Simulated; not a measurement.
# How the lattice of Be₂C takes up heat

Be₂C (space group Fm3̄m, No. 225), with a = 4.328 Å. The phonons behind the curve were computed with PBE from force constants that density-functional perturbation theory gave on 4 × 4 × 4 wavevectors (a plane-wave cutoff of 420 eV and 12 × 12 × 12 k-points), at the computed lattice constants.

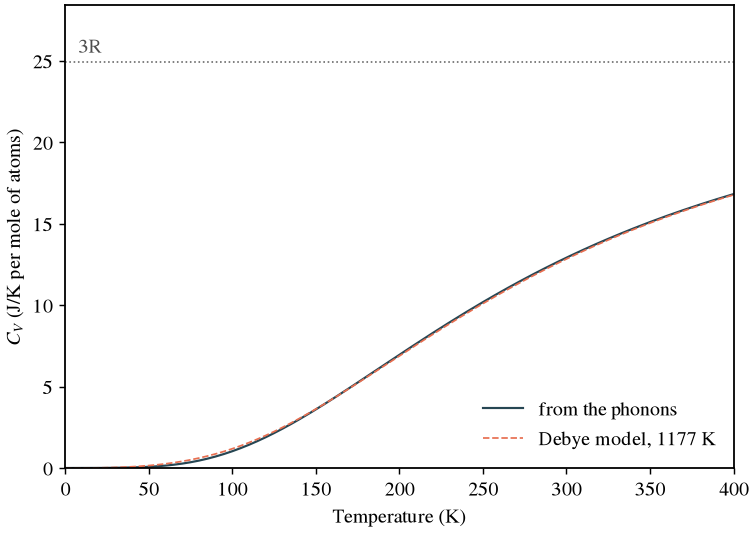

At 300 K the heat capacity is 12.9 J/K per mole of atoms, 52 % of the classical 3R = 24.9. Half of 3R is reached at 291 K. The highest phonon frequency is 961 cm⁻¹, which corresponds to 1383 K: far below that temperature the stiffest modes are hardly excited. The dashed line is a Debye model with 1177 K, taken from the second moment of the spectrum. It departs most near 88 K, where it is 0.2 J/K higher than the sum over the computed modes. The calculation is harmonic and at constant volume, so a measured heat capacity at constant pressure lies somewhat higher at high temperature.

Measured cost: 47 s on 4 threads of Arm Neoverse V2, shared host (DFPT phonons, PBE, Be2C, 3 atoms, k-mesh 12×12×12, cutoff 420 eV, q-mesh 4×4×4).
